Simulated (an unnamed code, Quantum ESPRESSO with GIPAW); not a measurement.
# KNaSO₄: the ¹⁷O central transition at 9.4 and 18.8 T

KNaSO₄, trigonal, space group P3̄m1 (No. 164). The magnetic shielding tensors come from a GIPAW calculation (PBEsol, Quantum ESPRESSO), after the atoms had been relaxed in the given cell. The field gradients at the nuclei come from a PBEsol calculation by the unnamed code on the same atoms. ¹⁷O has spin 5/2. Drawn is its central transition under fast spinning, to second order in the quadrupolar coupling, with 4.1 ppm of broadening; dotted lines mark the isotropic shifts.

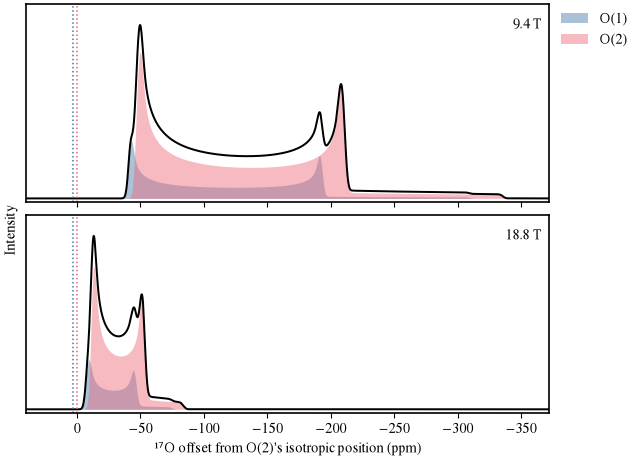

```
site                                   neighbours  atoms in the computed cell  offset (ppm)  C_Q (MHz)     η
O(1)  one S, one K and three Na at 1.47 to 3.28 Å                           2           3.2       7.84  0.00
O(2)  one S, two Na and three K at 1.50 to 3.07 Å                           6           0.0       8.12  0.02
```

Each site gives one such line: its steps and horns come from crystallites in all orientations, not from several sites. The second-order effect pulls the line to the right of its isotropic position, the centre of gravity of O(2) by 134.3 ppm at 9.4 T and by 33.6 ppm at 18.8 T. In ppm it falls with the square of the field, so the line also narrows by the same factor, 4.0. The structure is taken as given: this run doesn't tell whether it is the form that the compound takes at room conditions.

Measured cost of this study's runs, whether or not they are used above (PBEsol, KNaSO4, 14 atoms), on shared hosts:

| program | run | k-mesh | cutoff | hardware | wall time |
| --- | --- | --- | --- | --- | --- |
| unnamed code | SCF and fields at the nuclei | 4×4×3 | 420 eV | 4 threads of Arm Neoverse V1 | 1.9 s |

Each time is that of one step. Some steps read the files of earlier runs, which need not all be listed here.

[This study's Quantum ESPRESSO runs used a patched development version (8.0dev).]
